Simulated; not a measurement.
## Run report: CdHgTe$_{2}$, geometry relaxation (part 1 of 2)

CdHgTe$_{2}$ (slab, 8 atoms in the cell), computed with DFT PBE, scalar-relativistic, plane waves, PAW, no spin polarisation.

The structure derives from a Materials Project entry. The input holds or restrains some coordinates. Forces given for the steps count only the free coordinates. It belongs to a series of runs on one base structure; here: clean surface, atoms relaxed.

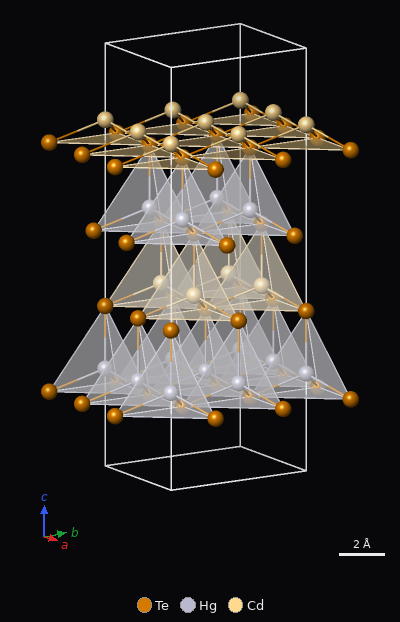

*The starting structure (polyhedral view of the 2 × 2 repeat of the cell, with the vacuum cut short, seen slightly off an axis; polyhedra are completed across the faces of the cell). An atom can appear more than once, as a periodic image.*

The input
```yaml
crystal:
  lattice:
    - [4.6472614, 0.0, 0.0]
    - [-2.3236307, 4.02464643, 0.0]
    - [0.0, 0.0, 32.3231240914]
  atoms:
    - { symbol: Te, position: [0.66666667, 0.33333333, 0.3093760359] }
    - { symbol: Hg, position: [0.0, 0.0, 0.3388362782] }
    - { symbol: Te, position: [0.0, 0.0, 0.4270521389] }
    - { symbol: Cd, position: [0.33333333, 0.66666667, 0.4560131862] }
    - { symbol: Te, position: [0.33333333, 0.66666667, 0.5439868138] }
    - { symbol: Hg, position: [0.66666667, 0.33333333, 0.573447056] }
    - { symbol: Te, position: [0.66666667, 0.33333333, 0.6616629168] }
    - { symbol: Cd, position: [0.0, 0.0, 0.6906239641] }
basis:
  ecutwfc: 420.0
  fft_grid_basis: typed
kpoints:
  mp_grid: { grid: [9, 9, 1] }
hamiltonian:
  xc: pbe
  pseudopotentials: { kind: paw }
scf:
  occupations: { method: gaussian, width: 0.05 }
output:
  forces: true
  eigenvalues: true
efield:
  axis: 3
  dipole_correction: true
  ramp_width: 0.04
relax:
  adjacent_minimum: "off"
  f_tol: 0.04
  max_steps: 40
  constraints: [{ sites: [0, 1, 2, 3] }]
```

Hardware: 2 threads of Arm Neoverse V1, 24 GiB of memory available, shared host.

Launched with:
```bash
dft run input.yaml --threads 2 --pin off --max-ram 4423MiB --backend cpu --events-out ev --progress --plain --runs-dir out
```

Output
```
Engine: dft, aarch64-unknown-linux-gnu
Pseudopotentials: kind: paw
Pseudopotential: Te, paw, valence charge 16, recommended cutoff 420 eV (normal), Te.paw
Pseudopotential: Hg, paw, valence charge 20, recommended cutoff 420 eV (normal), Hg.paw
Pseudopotential: Cd, paw, valence charge 20, recommended cutoff 420 eV (normal), Cd.paw
Functional definition: PBE
  parameter kappa = 0.804
  parameter beta = 0.06672455060314922
  exchange = pbe_x(kappa = kappa, mu = beta*pi^2/3)
  correlation = pbe_c(beta = beta)
Crystal: 8 atoms, lattice volume = 604.558 Å³
Basis set: ecut = 420 eV, 11899 PW (Γ), exchange–correlation on 64×64×450 points (8 copies of the dense FFT grid, shifted against one another)
Bands: 87, of which v1, the nominal top of the filled ones, is band 72 counted from 1 (71 counted from 0)
Symmetry: 6 space group operations
Space group: P3m1 (ITA 156), of the structure as read, at distance tolerance 8.5e-5 Å
k-points: 12 of 81 (time reversal used)
Non-local potential: Te, projectors of the file, l = 0: 2, l = 1: 2, l = 2: 2, l = 3: 2
Non-local potential: Hg, projectors of the file, l = 0: 3, l = 1: 2, l = 2: 2, l = 3: 1
Non-local potential: Cd, projectors of the file, l = 0: 3, l = 1: 2, l = 2: 2, l = 3: 1
PAW form: soft (Blöchl's): semilocal exchange-correlation on the pseudo side does not see the compensation charge
PAW one-centre angular grid: Te, 590 points (default); XC on 64 Gauss nodes
PAW one-centre angular grid: Hg, 590 points (default); XC on 64 Gauss nodes
PAW one-centre angular grid: Cd, 590 points (default); XC on 64 Gauss nodes
Initial density: superposition of atomic densities (neutral atoms: chi_scale 0, normalization atom), corrected by the library's trained network
Initial wavefunctions: pseudopotential atomic-orbital guess
Functional: x = pbe(κ = 0.804, μ = 0.2195149727645171), c = pbe(β = 0.06672455060314922)
SCF iter   1: F=—  HF=-72056.886042 eV  |F-HF|=—  |Δ(HF+E_count)|=         —  Δρ=2.45e-3  dr2=1.81e0  ethr=1.77e-3  p=0.250 e·Å  D=7.48e-2 V/Å  ΔV_dip=-2.42 eV  dr2_dipole=1.15e0  V_vac-E_F(+/−)=2.94/5.36 eV  ⟨swp⟩=10.6  Hψ=5082  notcnv=0  defer=46
efield: sawtooth ramp at fractional position 0.9800 (placed from the atoms, in the widest stretch of the axis that holds none; the zero of the levels goes with the place), width 0.0400; the density the first Hamiltonian is built on has a dipole p = 0.250 e·Å; the dipole correction subtracts the counter field D = 7.48e-2 V/Å, which shifts the + side's vacuum level by -2.42 eV against the − side's; the planar-averaged density in the ramp window peaks in size at 1.1e-6 e/Å³
preconditioner: auto → LDOS  [insulator: Δε(μ)=0.097 eV  Ē_g=10.147 eV  σ=0.050 eV  W_gap=0.72  n_scr=112 (ndim 8)  ℏωp=12.8 eV  f_vac=0.545  D(μ)=1.19/eV (n_scr^D=6)  ε∞_Penn≈2.6  β→1.0]
SCF iter   2: F=—  HF=-72057.010585 eV  |F-HF|=—  |Δ(HF+E_count)|=   1.25e-1  Δρ=7.78e-3  dr2=2.11e1  ethr=1.25e-3  p=0.362 e·Å  D=1.08e-1 V/Å  ΔV_dip=-3.50 eV  dr2_dipole=1.50e1  V_vac-E_F(+/−)=2.68/6.18 eV  ⟨swp⟩=2.2  Hψ=1270  notcnv=0  defer=94  recentre
SCF iter   3: F=—  HF=-72056.852014 eV  |F-HF|=—  |Δ(HF+E_count)|=   1.59e-1  Δρ=1.76e-3  dr2=9.63e-1  ethr=1.25e-3  p=0.266 e·Å  D=7.97e-2 V/Å  ΔV_dip=-2.58 eV  dr2_dipole=6.24e-1  V_vac-E_F(+/−)=2.90/5.48 eV  ⟨swp⟩=1.6  Hψ=1227  notcnv=0  defer=76
SCF iter   4: F=—  HF=-72056.828768 eV  |F-HF|=—  |Δ(HF+E_count)|=   2.32e-2  Δρ=5.10e-4  dr2=9.85e-3  ethr=6.69e-4  p=0.296 e·Å  D=8.85e-2 V/Å  ΔV_dip=-2.86 eV  dr2_dipole=2.61e-3  V_vac-E_F(+/−)=2.85/5.71 eV  ⟨swp⟩=1.8  Hψ=1000  notcnv=0  defer=97
SCF iter   5: F=—  HF=-72056.828175 eV  |F-HF|=—  |Δ(HF+E_count)|=   5.93e-4  Δρ=1.94e-4  dr2=3.37e-3  ethr=6.84e-6  p=0.302 e·Å  D=9.04e-2 V/Å  ΔV_dip=-2.92 eV  dr2_dipole=1.81e-3  V_vac-E_F(+/−)=2.85/5.77 eV  ⟨swp⟩=1.9  Hψ=1296  notcnv=0  defer=104
SCF iter   6: F=—  HF=-72056.828215 eV  |F-HF|=—  |Δ(HF+E_count)|=   3.93e-5  Δρ=1.56e-4  dr2=5.56e-3  ethr=2.34e-6  p=0.303 e·Å  D=9.07e-2 V/Å  ΔV_dip=-2.93 eV  dr2_dipole=4.14e-3  V_vac-E_F(+/−)=2.85/5.78 eV  ⟨swp⟩=1.6  Hψ=950  notcnv=0  defer=104
SCF iter   7: F=—  HF=-72056.828231 eV  |F-HF|=—  |Δ(HF+E_count)|=   1.68e-5  Δρ=1.42e-4  dr2=6.18e-3  ethr=2.34e-6  p=0.303 e·Å  D=9.06e-2 V/Å  ΔV_dip=-2.93 eV  dr2_dipole=4.62e-3  V_vac-E_F(+/−)=2.86/5.79 eV  ⟨swp⟩=1.0  Hψ=949  notcnv=0  defer=104
SCF iter   8: F=—  HF=-72056.828144 eV  |F-HF|=—  |Δ(HF+E_count)|=   8.75e-5  Δρ=1.02e-4  dr2=3.34e-3  ethr=2.34e-6  p=0.301 e·Å  D=9.02e-2 V/Å  ΔV_dip=-2.92 eV  dr2_dipole=2.51e-3  V_vac-E_F(+/−)=2.87/5.78 eV  ⟨swp⟩=1.0  Hψ=940  notcnv=0  defer=104
SCF iter   9: F=—  HF=-72056.828041 eV  |F-HF|=—  |Δ(HF+E_count)|=   1.03e-4  Δρ=4.10e-5  dr2=3.39e-4  ethr=2.32e-6  p=0.299 e·Å  D=8.96e-2 V/Å  ΔV_dip=-2.89 eV  dr2_dipole=2.48e-4  V_vac-E_F(+/−)=2.87/5.77 eV  ⟨swp⟩=1.0  Hψ=940  notcnv=0  defer=104
SCF iter  10: F=-72056.828018 eV  HF=-72056.828026 eV  |F-HF|=7.77e-6  |Δ(HF+E_count)|=   1.48e-5  Δρ=1.26e-5  dr2=6.56e-6  ethr=2.78e-8  p=0.298 e·Å  D=8.93e-2 V/Å  ΔV_dip=-2.89 eV  dr2_dipole=2.13e-6  V_vac-E_F(+/−)=2.88/5.77 eV  ⟨swp⟩=15.1  Hψ=5527  notcnv=0
SCF 1 converged in 10 iterations: F = -72056.828018 eV  dr2 = 6.56e-6
  greatest PAW one-centre occupation: 1.000 electrons in one spin orbital (limit 2), on the Hg atom at site 1 (counted from 0), in its partial waves of l = 0
relax step   1: F+E_penalty+E_count = -72056.82801823 eV  Δ(F+E_penalty+E_count) = +0.000e0 eV  max|allowed force component| = 7.537e-1 eV/Å  Δτ_max = 0.0000 Å  (10 SCF iters, dr2 threshold 4.00e-5 eV, accepted)
Initial density: handed on by an earlier stage of this run
Initial wavefunctions: those handed on with the density
iter 1 solved again at ethr=1.17e-4 eV; its pass at ethr=3.10e-3 eV (dr2=1.69e-1 eV) is discarded
SCF iter   1: F=—  HF=-72056.950746 eV  |F-HF|=—  |Δ(HF+E_count)|=         —  Δρ=1.96e-3  dr2=1.25e-1  ethr=1.17e-4  p=0.298 e·Å  D=8.93e-2 V/Å  ΔV_dip=-2.89 eV  dr2_dipole=5.94e-2  V_vac-E_F(+/−)=2.77/5.65 eV  ⟨swp⟩=1.6  Hψ=3436  notcnv=0  defer=100
efield: sawtooth ramp at fractional position 0.9800 (handed on by an earlier solve), width 0.0400; the density the first Hamiltonian is built on has a dipole p = 0.298 e·Å; the dipole correction subtracts the counter field D = 8.93e-2 V/Å, which shifts the + side's vacuum level by -2.89 eV against the − side's; the planar-averaged density in the ramp window peaks in size at 4.7e-6 e/Å³
preconditioner: auto → LDOS  [insulator: Δε(μ)=0.112 eV  Ē_g=10.121 eV  σ=0.050 eV  W_gap=0.89  n_scr=112 (ndim 8)  ℏωp=12.8 eV  f_vac=0.540  D(μ)=1.00/eV (n_scr^D=4)  ε∞_Penn≈2.6  β→1.0]
SCF iter   2: F=—  HF=-72056.948178 eV  |F-HF|=—  |Δ(HF+E_count)|=   2.57e-3  Δρ=1.28e-3  dr2=4.47e-2  ethr=8.69e-5  p=0.320 e·Å  D=9.57e-2 V/Å  ΔV_dip=-3.09 eV  dr2_dipole=4.66e-6  V_vac-E_F(+/−)=2.75/5.84 eV  ⟨swp⟩=3.0  Hψ=2087  notcnv=0  defer=100
SCF iter   3: F=—  HF=-72056.942130 eV  |F-HF|=—  |Δ(HF+E_count)|=   6.05e-3  Δρ=6.62e-4  dr2=1.18e-2  ethr=3.11e-5  p=0.321 e·Å  D=9.61e-2 V/Å  ΔV_dip=-3.10 eV  dr2_dipole=1.80e-3  V_vac-E_F(+/−)=2.69/5.79 eV  ⟨swp⟩=2.7  Hψ=1982  notcnv=0  defer=99
SCF iter   4: F=—  HF=-72056.940405 eV  |F-HF|=—  |Δ(HF+E_count)|=   1.72e-3  Δρ=1.68e-4  dr2=8.26e-4  ethr=8.23e-6  p=0.322 e·Å  D=9.63e-2 V/Å  ΔV_dip=-3.11 eV  dr2_dipole=3.04e-4  V_vac-E_F(+/−)=2.69/5.80 eV  ⟨swp⟩=2.0  Hψ=1562  notcnv=0  defer=99
SCF iter   5: F=—  HF=-72056.940313 eV  |F-HF|=—  |Δ(HF+E_count)|=   9.26e-5  Δρ=4.54e-5  dr2=6.59e-5  ethr=5.73e-7  p=0.323 e·Å  D=9.67e-2 V/Å  ΔV_dip=-3.13 eV  dr2_dipole=8.68e-6  V_vac-E_F(+/−)=2.68/5.81 eV  ⟨swp⟩=2.0  Hψ=1573  notcnv=0  defer=99
SCF iter   6: F=-72056.940306 eV  HF=-72056.940305 eV  |F-HF|=8.37e-7  |Δ(HF+E_count)|=   7.83e-6  Δρ=1.63e-5  dr2=3.36e-6  ethr=2.47e-8  p=0.324 e·Å  D=9.68e-2 V/Å  ΔV_dip=-3.13 eV  dr2_dipole=4.63e-9  V_vac-E_F(+/−)=2.68/5.81 eV  ⟨swp⟩=15.1  Hψ=5092  notcnv=0
SCF 2 converged in 6 iterations: F = -72056.940306 eV  dr2 = 3.36e-6
relax step   2: F+E_penalty+E_count = -72056.94030572 eV  Δ(F+E_penalty+E_count) = -1.123e-1 eV  max|allowed force component| = 2.620e-1 eV/Å  Δτ_max = 0.1930 Å  (6 SCF iters, dr2 threshold 3.55e-5 eV, accepted)
SCF iter   1: F=—  HF=-72056.966701 eV  |F-HF|=—  |Δ(HF+E_count)|=         —  Δρ=1.29e-3  dr2=2.77e-2  ethr=5.24e-4  p=0.324 e·Å  D=9.68e-2 V/Å  ΔV_dip=-3.13 eV  dr2_dipole=6.50e-4  V_vac-E_F(+/−)=2.62/5.75 eV  ⟨swp⟩=5.2  Hψ=2469  notcnv=0  defer=79
efield: sawtooth ramp at fractional position 0.9800 (handed on by an earlier solve), width 0.0400; the density the first Hamiltonian is built on has a dipole p = 0.324 e·Å; the dipole correction subtracts the counter field D = 9.68e-2 V/Å, which shifts the + side's vacuum level by -3.13 eV against the − side's; the planar-averaged density in the ramp window peaks in size at 2.8e-6 e/Å³
preconditioner: auto → Resta (q_TF=auto, 2.148 Å⁻¹)  ε∞=2.6  [insulator: Δε(μ)=0.273 eV  Ē_g=10.122 eV  σ=0.050 eV  W_gap=1.00  n_scr=112 (ndim 8)  ℏωp=12.8 eV  f_vac=0.541  D(μ)=0.00/eV (n_scr^D=0)  ε∞_Penn≈2.6  vacuum switching on, ρ_ref=7.4e-3 e/Å³]
SCF iter   2: F=—  HF=-72056.966665 eV  |F-HF|=—  |Δ(HF+E_count)|=   3.60e-5  Δρ=7.90e-4  dr2=5.07e-2  ethr=1.92e-5  p=0.337 e·Å  D=1.01e-1 V/Å  ΔV_dip=-3.26 eV  dr2_dipole=2.67e-2  V_vac-E_F(+/−)=2.61/5.87 eV  ⟨swp⟩=2.1  Hψ=1582  notcnv=0  defer=100
SCF iter   3: F=—  HF=-72056.967595 eV  |F-HF|=—  |Δ(HF+E_count)|=   9.30e-4  Δρ=6.24e-4  dr2=5.11e-2  ethr=1.92e-5  p=0.295 e·Å  D=8.83e-2 V/Å  ΔV_dip=-2.85 eV  dr2_dipole=3.33e-2  V_vac-E_F(+/−)=2.83/5.68 eV  ⟨swp⟩=2.1  Hψ=1111  notcnv=0  defer=100
SCF iter   4: F=—  HF=-72056.964142 eV  |F-HF|=—  |Δ(HF+E_count)|=   3.45e-3  Δρ=4.16e-4  dr2=1.02e-2  ethr=1.92e-5  p=0.310 e·Å  D=9.28e-2 V/Å  ΔV_dip=-3.00 eV  dr2_dipole=5.11e-3  V_vac-E_F(+/−)=2.74/5.74 eV  ⟨swp⟩=1.1  Hψ=1215  notcnv=0  defer=91
SCF iter   5: F=—  HF=-72056.963326 eV  |F-HF|=—  |Δ(HF+E_count)|=   8.17e-4  Δρ=1.41e-4  dr2=8.07e-4  ethr=7.10e-6  p=0.316 e·Å  D=9.46e-2 V/Å  ΔV_dip=-3.06 eV  dr2_dipole=4.28e-4  V_vac-E_F(+/−)=2.71/5.77 eV  ⟨swp⟩=1.9  Hψ=969  notcnv=0  defer=91
SCF iter   6: F=—  HF=-72056.963433 eV  |F-HF|=—  |Δ(HF+E_count)|=   1.08e-4  Δρ=3.86e-5  dr2=1.89e-5  ethr=5.61e-7  p=0.318 e·Å  D=9.53e-2 V/Å  ΔV_dip=-3.08 eV  dr2_dipole=2.03e-6  V_vac-E_F(+/−)=2.70/5.78 eV  ⟨swp⟩=1.7  Hψ=986  notcnv=0  defer=91
iter 7 did not close the SCF: its close was put off until two iterations running show no level that it waits for move by more than its bar (scf_convergence_deferred on its scf_iter line)
SCF iter   7: F=-72056.963439 eV  HF=-72056.963439 eV  |F-HF|=8.26e-7  |Δ(HF+E_count)|=   6.38e-6  Δρ=1.54e-5  dr2=3.06e-6  ethr=2.98e-9  p=0.318 e·Å  D=9.53e-2 V/Å  ΔV_dip=-3.08 eV  dr2_dipole=2.22e-9  V_vac-E_F(+/−)=2.70/5.78 eV  ⟨swp⟩=11.9  Hψ=5189  notcnv=0
SCF iter   8: F=-72056.963439 eV  HF=-72056.963440 eV  |F-HF|=1.46e-6  |Δ(HF+E_count)|=   7.93e-7  Δρ=5.91e-6  dr2=1.44e-6  ethr=2.13e-9  p=0.318 e·Å  D=9.52e-2 V/Å  ΔV_dip=-3.08 eV  dr2_dipole=3.62e-7  V_vac-E_F(+/−)=2.70/5.78 eV  ⟨swp⟩=5.8  Hψ=3827  notcnv=0
SCF 3 converged in 8 iterations: F = -72056.963439 eV  dr2 = 1.44e-6
relax step   3: F+E_penalty+E_count = -72056.96343883 eV  Δ(F+E_penalty+E_count) = -2.313e-2 eV  max|allowed force component| = 4.535e-2 eV/Å  Δτ_max = 0.1074 Å  (8 SCF iters, dr2 threshold 4.29e-6 eV, accepted)
SCF iter   1: F=—  HF=-72056.963920 eV  |F-HF|=—  |Δ(HF+E_count)|=         —  Δρ=6.43e-4  dr2=2.77e-3  ethr=5.69e-5  p=0.318 e·Å  D=9.52e-2 V/Å  ΔV_dip=-3.08 eV  dr2_dipole=4.69e-4  V_vac-E_F(+/−)=2.71/5.78 eV  ⟨swp⟩=4.5  Hψ=2403  notcnv=0  defer=102
efield: sawtooth ramp at fractional position 0.9800 (handed on by an earlier solve), width 0.0400; the density the first Hamiltonian is built on has a dipole p = 0.318 e·Å; the dipole correction subtracts the counter field D = 9.52e-2 V/Å, which shifts the + side's vacuum level by -3.08 eV against the − side's; the planar-averaged density in the ramp window peaks in size at 9.9e-7 e/Å³
preconditioner: auto → Resta (q_TF=auto, 2.148 Å⁻¹)  ε∞=2.6  [insulator: Δε(μ)=0.317 eV  Ē_g=10.136 eV  σ=0.050 eV  W_gap=1.00  n_scr=112 (ndim 8)  ℏωp=12.8 eV  f_vac=0.540  D(μ)=0.00/eV (n_scr^D=0)  ε∞_Penn≈2.6  vacuum switching on, ρ_ref=7.5e-3 e/Å³]
SCF iter   2: F=—  HF=-72056.964326 eV  |F-HF|=—  |Δ(HF+E_count)|=   4.06e-4  Δρ=3.68e-4  dr2=6.09e-3  ethr=1.92e-6  p=0.307 e·Å  D=9.19e-2 V/Å  ΔV_dip=-2.97 eV  dr2_dipole=3.77e-3  V_vac-E_F(+/−)=2.77/5.74 eV  ⟨swp⟩=2.0  Hψ=1543  notcnv=0  defer=102
SCF iter   3: F=—  HF=-72056.964362 eV  |F-HF|=—  |Δ(HF+E_count)|=   3.60e-5  Δρ=2.94e-4  dr2=6.63e-3  ethr=1.92e-6  p=0.323 e·Å  D=9.68e-2 V/Å  ΔV_dip=-3.13 eV  dr2_dipole=4.16e-3  V_vac-E_F(+/−)=2.67/5.80 eV  ⟨swp⟩=2.0  Hψ=1047  notcnv=0  defer=102
SCF iter   4: F=—  HF=-72056.963912 eV  |F-HF|=—  |Δ(HF+E_count)|=   4.50e-4  Δρ=2.18e-4  dr2=3.91e-4  ethr=1.92e-6  p=0.317 e·Å  D=9.49e-2 V/Å  ΔV_dip=-3.07 eV  dr2_dipole=1.18e-4  V_vac-E_F(+/−)=2.71/5.78 eV  ⟨swp⟩=1.9  Hψ=992  notcnv=0  defer=102
SCF iter   5: F=—  HF=-72056.963960 eV  |F-HF|=—  |Δ(HF+E_count)|=   4.80e-5  Δρ=7.79e-5  dr2=7.24e-5  ethr=2.71e-7  p=0.317 e·Å  D=9.48e-2 V/Å  ΔV_dip=-3.06 eV  dr2_dipole=2.40e-5  V_vac-E_F(+/−)=2.71/5.77 eV  ⟨swp⟩=1.8  Hψ=961  notcnv=0  defer=102
SCF iter   6: F=—  HF=-72056.964110 eV  |F-HF|=—  |Δ(HF+E_count)|=   1.50e-4  Δρ=1.42e-5  dr2=2.81e-6  ethr=5.03e-8  p=0.317 e·Å  D=9.48e-2 V/Å  ΔV_dip=-3.06 eV  dr2_dipole=4.01e-7  V_vac-E_F(+/−)=2.71/5.77 eV  ⟨swp⟩=2.0  Hψ=1246  notcnv=0  defer=102
SCF iter   7: F=—  HF=-72056.964111 eV  |F-HF|=—  |Δ(HF+E_count)|=   1.11e-6  Δρ=6.40e-6  dr2=1.58e-6  ethr=1.95e-9  p=0.317 e·Å  D=9.47e-2 V/Å  ΔV_dip=-3.06 eV  dr2_dipole=5.17e-7  V_vac-E_F(+/−)=2.71/5.77 eV  ⟨swp⟩=2.0  Hψ=1374  notcnv=0  defer=102
SCF iter   8: F=-72056.964111 eV  HF=-72056.964111 eV  |F-HF|=1.21e-8  |Δ(HF+E_count)|=   5.99e-8  Δρ=2.64e-6  dr2=9.69e-8  ethr=6.94e-11  p=0.317 e·Å  D=9.48e-2 V/Å  ΔV_dip=-3.06 eV  dr2_dipole=2.00e-8  V_vac-E_F(+/−)=2.71/5.77 eV  ⟨swp⟩=12.3  Hψ=4706  notcnv=0
SCF 4 converged in 8 iterations: F = -72056.964111 eV  dr2 = 9.69e-8
relax step   4: F+E_penalty+E_count = -72056.96411075 eV  Δ(F+E_penalty+E_count) = -6.719e-4 eV  max|allowed force component| = 5.360e-2 eV/Å  Δτ_max = 0.0651 Å  (8 SCF iters, accepted)
```
